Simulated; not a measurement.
# Energy along a hop: V_F in ScOF

An F vacancy in ScOF (P2₁/c), in a supercell of 96 atoms with charge +1. A path for an F atom between two relaxed sites was found by the nudged elastic band method with three images, the highest of which climbs to the saddle (PBEsol). Points are images; the line only guides the eye.

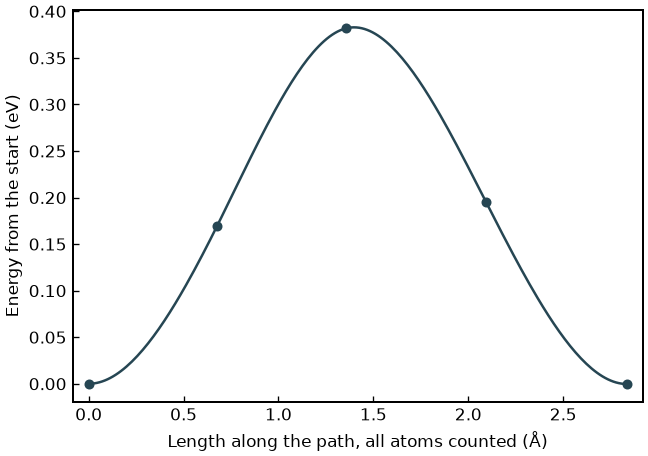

The barrier is 0.38 eV, the same both ways to within 0.01 eV. At the highest image the moving F atom is 2.10 Å from its nearest neighbour, a Sc atom, against 2.17 Å at the start. With an assumed attempt frequency of 10¹³ per second, that means about 3.9 × 10¹⁰ hops per second at 800 K. No image-charge correction is applied; it largely cancels along a path at fixed charge. The host's structure is taken as given; whether ScOF has it at room conditions isn't tested.

Values given without a source come from calculations.

Measured cost: 12 s on 1 × NVIDIA GB200 (shared by up to 2 runs) with 32 threads of Arm Neoverse V2, shared host (nudged elastic band, PBEsol, Sc32O32F31, 95 atoms, charge +1, k-mesh 1×1×1, cutoff 420 eV).
